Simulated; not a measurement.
# NbH2: a line through a two-coordinate scan, part 2 of 2

How does the energy of NbH₂ (Fm-3m, No. 225; 3 atoms in the cell) vary with length along [111] over the lengths across it, at volume per atom = 8.092 Å³?

DFT PBEsol, scalar-relativistic, plane waves, PAW.

## (12) Grid point (8.092 Å³, 1.200)

input.yaml

```yaml
crystal:
  lattice:
    - [0.2878101925, 2.4507124405, 2.4507124405]
    - [2.4507124405, 0.2878101925, 2.4507124405]
    - [2.4507124405, 2.4507124405, 0.2878101925]
  atoms:
    - { symbol: Nb, position: [0.0, 0.0, 0.0] }
    - { symbol: H, position: [0.25, 0.25, 0.25] }
    - { symbol: H, position: [0.75, 0.75, 0.75] }
basis:
  ecutwfc: 520.0
kpoints:
  mp_grid: { grid: [16, 16, 16] }
hamiltonian:
  xc: pbesol
  pseudopotentials: { kind: paw }
scf:
  occupations: { method: gaussian, width: 0.15 }
output:
  forces: true
  stress: true
  eigenvalues: true
  write_density: true
  write_potential: true
  elf: true
  volumetric_format: npy
```

Command:

```console
$ dft run input.yaml --threads 1 --pin off --max-ram 2048MiB --backend cpu --events-out ev --progress --plain --runs-dir out
```

The program printed:

```text
Warning: RAYON_NUM_THREADS=1 ignored (pool sized by the plan → 1); use --threads N
Engine: dft, aarch64-unknown-linux-gnu
Pseudopotentials: kind: paw
Pseudopotential: Nb, paw, valence charge 13, recommended cutoff 420 eV (normal), Nb.paw
Pseudopotential: H, paw, valence charge 1, recommended cutoff 420 eV (normal), H.paw
Functional definition: PBEsol
  exchange = pbesol_x
  correlation = pbesol_c
Crystal: 3 atoms, lattice volume = 24.276 Å³
Basis set: ecut = 520 eV, 671 PW (Γ), exchange–correlation on 54×54×54 points (8 copies of the dense FFT grid, shifted against one another)
Bands: 12, of which v1, the nominal top of the filled ones, is band 8 counted from 1 (7 counted from 0)
Symmetry: 12 space group operations
Space group: R-3m (ITA 166), of the structure as read, at distance tolerance 2.9e-5 Å
k-points: 417 of 4096
Non-local potential: Nb, projectors of the file, l = 0: 3, l = 1: 2, l = 2: 2, l = 3: 1
Non-local potential: H, projectors of the file, l = 0: 2, l = 1: 1
PAW form: soft (Blöchl's): semilocal exchange-correlation on the pseudo side does not see the compensation charge
PAW frozen core: Nb, regenerated for the run's functional, and the local potential with it (the file was generated under x = pbe(κ = 0.804, μ = 0.2195149727645171), c = pbe(β = 0.06672455060314922))
PAW one-centre angular grid: Nb, 590 points (default); XC on 64 Gauss nodes
PAW one-centre angular grid: H, 110 points (default); XC on 64 Gauss nodes
Initial density: superposition of atomic densities (neutral atoms: chi_scale 0, normalization atom), corrected by the library's trained network
Initial wavefunctions: pseudopotential atomic-orbital guess
Functional: x = pbesol(κ = 0.804, μ = 0.12345679012345678), c = pbesol(β = 0.046)
SCF iter   1: F=—  HF=-4527.339762 eV  |F-HF|=—  |Δ(HF+E_count)|=         —  Δρ=8.60e-3  dr2=1.22e-2  ethr=1.77e-3  ⟨swp⟩=5.0  Hψ=27329  notcnv=0
preconditioner: auto → none  [metal: Δε(μ)=0.005 eV  Ē_g=8.566 eV  σ=0.150 eV  W_gap=0.02  n_scr=8 (ndim 8)  ℏωp=19.9 eV  f_vac=0.000  D(μ)=1.57/eV (n_scr^D=14)  sad-step TF]
SCF iter   2: F=—  HF=-4527.336979 eV  |F-HF|=—  |Δ(HF+E_count)|=   2.78e-3  Δρ=4.60e-3  dr2=3.84e-3  ethr=8.13e-5  ⟨swp⟩=1.0  Hψ=8340  notcnv=0
SCF iter   3: F=—  HF=-4527.335794 eV  |F-HF|=—  |Δ(HF+E_count)|=   1.18e-3  Δρ=2.83e-4  dr2=1.47e-5  ethr=2.56e-5  ⟨swp⟩=2.3  Hψ=6534  notcnv=0
SCF iter   4: F=—  HF=-4527.335795 eV  |F-HF|=—  |Δ(HF+E_count)|=   1.61e-6  Δρ=1.49e-4  dr2=5.49e-6  ethr=9.83e-8  ⟨swp⟩=2.0  Hψ=7820  notcnv=0
iter 5 did not close the SCF: its close was put off for the readings that it lacked (scf_convergence_deferred on its scf_iter line)
SCF iter   5: F=-4527.335793 eV  HF=-4527.335793 eV  |F-HF|=1.85e-9  |Δ(HF+E_count)|=   1.88e-6  Δρ=2.82e-5  dr2=6.73e-8  ethr=3.66e-8  ⟨swp⟩=2.2  Hψ=7387  notcnv=0
SCF iter   6: F=-4527.335793 eV  HF=-4527.335793 eV  |F-HF|=8.19e-11  |Δ(HF+E_count)|=   1.46e-8  Δρ=3.08e-6  dr2=6.43e-10  ethr=4.48e-10  ⟨swp⟩=5.9  Hψ=28253  notcnv=0
SCF 1 converged in 6 iterations: F = -4527.335793 eV  dr2 = 6.43e-10
SCF converged after 6 iterations
Free energy (F): -4527.335793 eV
Harris-Foulkes:  -4527.335793 eV  (|F-HF|=8.19e-11)
Internal energy: -4527.318012 eV  (E = F + TS)
E sigma→0 (E₀):  -4527.326903 eV
Entropy (-TS):   -0.017781 eV (-5.927 meV/atom)
Fermi energy:    14.643292 eV
--- Per-component energies (eV) ---
  E_band       = -111.127298
  E_kinetic    = 423.208686
  E_local      = -837.539150  (includes V_loc(G=0)·N_el)
  E_nonlocal   = 124.122144
  E_hartree    = 262.706637
  E_xc         = -192.931029
  E_vxc        = -236.626522  (∫ρ·V_xc dr)
  E_paw        = -3018.667939  (= ΣΔE_a)
  E_vpaw       = -109.704904  (= ΣTr[D̂ρ^β])
  E_aug_tail   = -0.000568  (compensation charges beyond the density's cutoff)
  E_ewald      = -1288.405503
  E_core_change = 0.188709  (= ΣΔE_core)
  E_smearing   = -0.017781  (= −TS)
  E_closure    = 0.000000  (closes the sum)
  Σ components = -4527.335793   (vs F -4527.335793, Δ=0.00e0)
--- Forces (eV/Å), atoms counted from 1 ---
  atom   1  Nb     0.00000000     0.00000000     0.00000000
  atom   2  H     -0.31822183    -0.31822183    -0.31822183
  atom   3  H      0.31822183     0.31822183     0.31822183
  max |Σ_I F_I| component: 5.55e-17 eV/Å
--- Stress (GPa, compression-positive) ---
       -1.813389     -10.566557     -10.566557
      -10.566557      -1.813389     -10.566557
      -10.566557     -10.566557      -1.813389
  P = ⅓ Tr σ = -1.8134 GPa (-18.134 kbar)
--- Band table (eV; the first three rows and the last of 417) ---
  k-point 0: bands = ["-40.7001", "-16.7521", "-16.3589", "-16.3589", "4.1275", "12.0960", "13.4674", "13.7366", "13.7366", "16.1462", "16.1462", "25.9853"]
  k-point 1: bands = ["-40.6956", "-16.7517", "-16.3946", "-16.3656", "4.2469", "12.0197", "12.5092", "13.8322", "14.7770", "16.0888", "16.2286", "25.9465"]
  k-point 2: bands = ["-40.6829", "-16.7509", "-16.4948", "-16.3846", "4.5885", "11.1571", "12.4469", "14.1018", "15.2072", "15.9468", "17.0091", "24.8489"]
  k-point 416: bands = ["-40.6675", "-17.1261", "-16.3855", "-16.3855", "6.3933", "8.8066", "13.7375", "13.7375", "16.9617", "16.9617", "18.7482", "20.5480"]
```

It took 19 s on 1 thread of Arm Neoverse N1, shared host; peak memory 0.41 GiB.

Axes a, b and c in the maps are those of this run's conventional cell (a, b, c = 3.059, 3.059, 8.988 Å).

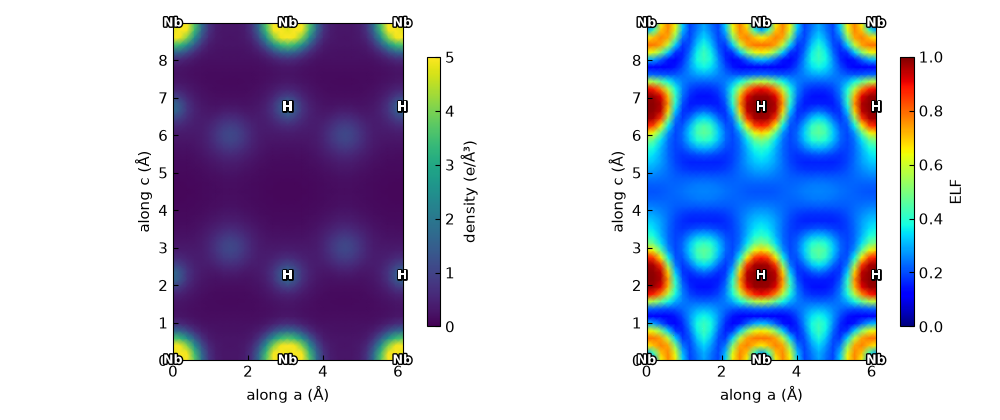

Density (left) and ELF (right) in a lattice plane of the grid's cell (edges 3.06 and 8.99 Å, at 0.000 of the third edge), which holds Nb and H. Only atoms in the plane are labelled. Both are smooth fields of the valence electrons: close to the nuclei they are not physical.

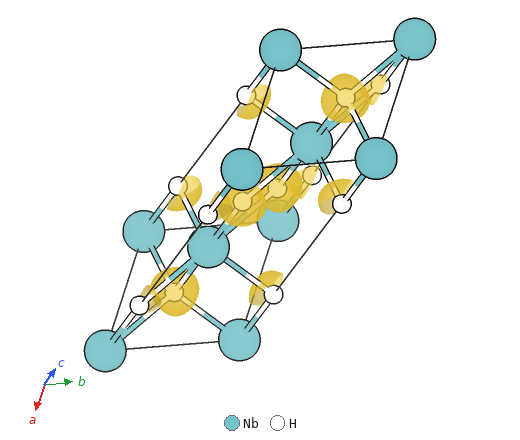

Surface of ELF = 0.85, drawn in one cell.

The highest ELF values outside the cores: 1.00 at H.

On the map this point reads 125 meV/atom.

## (13) What came out

The summary covers parts 1 to 2.

```
length along [111] over the lengths across it, relative to the cubic cell  step  energy (meV/atom)  slope (meV/atom per unit)  pressure (GPa)  largest force on an atom (eV/Å)
                                                                    0.834     3                164                      −2083            −1.4                             1.59
                                                                    0.886     4                 78                      −1260            −5.5                             0.86
                                                                    0.941     7                 28                       −573            −8.1                             0.35
                                                                    1.000     9                 12                          0            −8.9                             0.00
                                                                    1.062    10                 26                        434            −8.1                             0.25
                                                                    1.129    11                 66                        749            −5.7                             0.42
                                                                    1.200    12                125                        890            −1.8                             0.55
```

Energies count from the relaxed crystal. Slopes come from the forces (and the stress, where the cell changes), not from differences of energies.

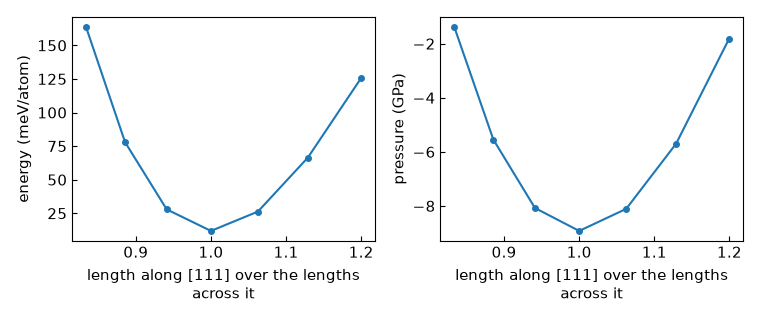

Energy and pressure along the line.

```tsv
run	outcome
step 5, run with mp_grid.grid [1, 1, 1] (against step 4)	converged, 18 SCF cycles; not a sound result
step 8, run with dispersion d3bjatm, ecutwfc left out (against step 7)	-240.7 meV/atom; the pressure goes from -8.1 to -12.4 GPa
```

**Reading.** Along the line the energy is lowest at 1.000, 12 meV/atom from the zero. A fit to energies and slopes at the lowest point and its two neighbours puts the minimum at 1.0000, with a curvature of about 8300 meV/atom per (unit)². The highest point computed, at 0.834, lies 152 meV/atom above the lowest. This is one cut through a surface in two coordinates; the map's lowest point lies off it.
